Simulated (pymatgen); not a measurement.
# Two forms of Ca₂MnO₄ told apart by their powder lines

Ca₂MnO₄ is shown here in two structures: tetragonal I4/mmm with a = 3.751 Å and c = 11.902 Å, and tetragonal I4₁/acd with a = 5.165 Å and c = 24.197 Å; both cells were computed by DFT. Both X-ray powder patterns were calculated from the crystal structure from 0° to 45° for X-rays of 1.2398 Å (kinematic theory, neutral, spherical atoms, B factors of 1.1 to 1.2 Å²). Lines under 1 % of the strongest are left out.

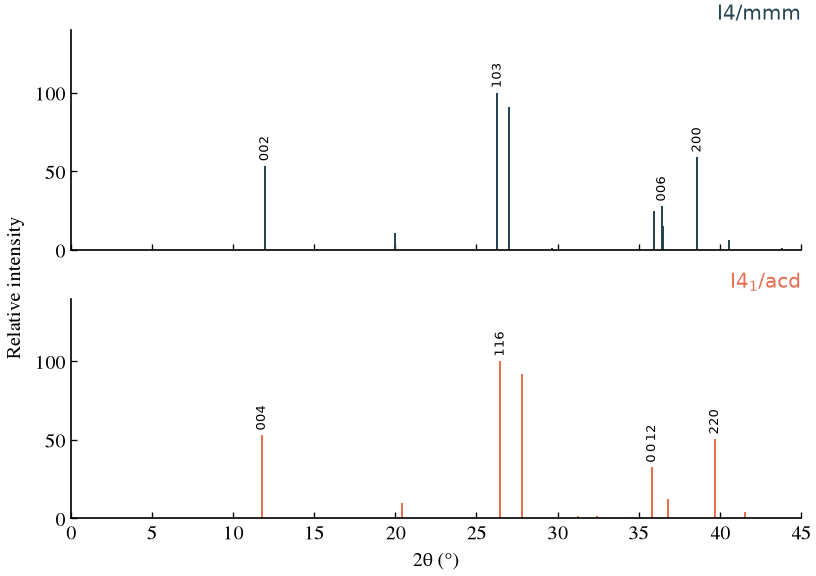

A line at 38.60° (59 %) points to I4/mmm: I4₁/acd has none within 0.6° of it. A line at 27.78° (92 %) points to I4₁/acd: I4/mmm has none within 0.6° of it. The I4/mmm form takes 12.0 Å³ an atom, the I4₁/acd form 11.5 Å³. The simulation doesn't tell which of the two is stable.

Run times and hardware (pymatgen, X-ray powder pattern, Ca2MnO4): 2 runs, 1.5 s each, on 1 thread of Arm Neoverse V1, shared host.
